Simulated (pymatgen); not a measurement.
# Solving a cubic structure from its powder pattern

A compound of potassium and bromine in the ratio 1 : 1, with a density of 2.75 g/cm³, gives this powder pattern with Mo Kα radiation (0.7107 Å). What is its structure?

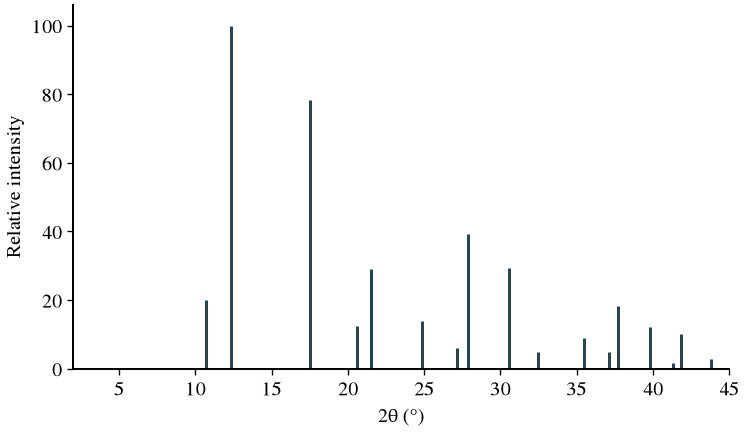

## Solution

1. With Mo Kα radiation (0.7107 Å) the first seven lines stand at 2θ = 10.70°, 12.36°, 17.52°, 20.57°, 21.50°, 24.88° and 27.15°. Their sin² θ stand to each other as 3, 4, 8, 11, 12, 16 and 19, sums of three squares. Only lines with all indices odd or all even occur, so the lattice is face-centred cubic, with a = 6.600 Å.
2. A formula unit weighs 119.0 g/mol. With the density of 2.75 g/cm³ the cell holds ρa³N_A/M = 4.00 of them, so four.
3. Four potassium atoms on a face-centred lattice leave two likely places for the four bromine atoms: halfway along the edges (rock salt) or at a quarter of the cell's diagonals (zinc blende). In rock salt the two kinds scatter in phase for (200) and in opposite phase for (111); in zinc blende it is (200) that they weaken. Counting electrons, (200) should have about 6.4 times the intensity of (111) in rock salt and 0.09 times in zinc blende. The pattern shows 5.0, so it is rock salt.

KBr has the rock salt structure, space group Fm3̄m, a = 6.600 Å. Each atom has six neighbours of the other kind at a/2 = 3.30 Å. (The pattern is a simulation.)

Cost of the run (pymatgen, X-ray powder pattern, KBr): 6.2 s of wall time on 1 thread of Arm Neoverse N1, shared host.
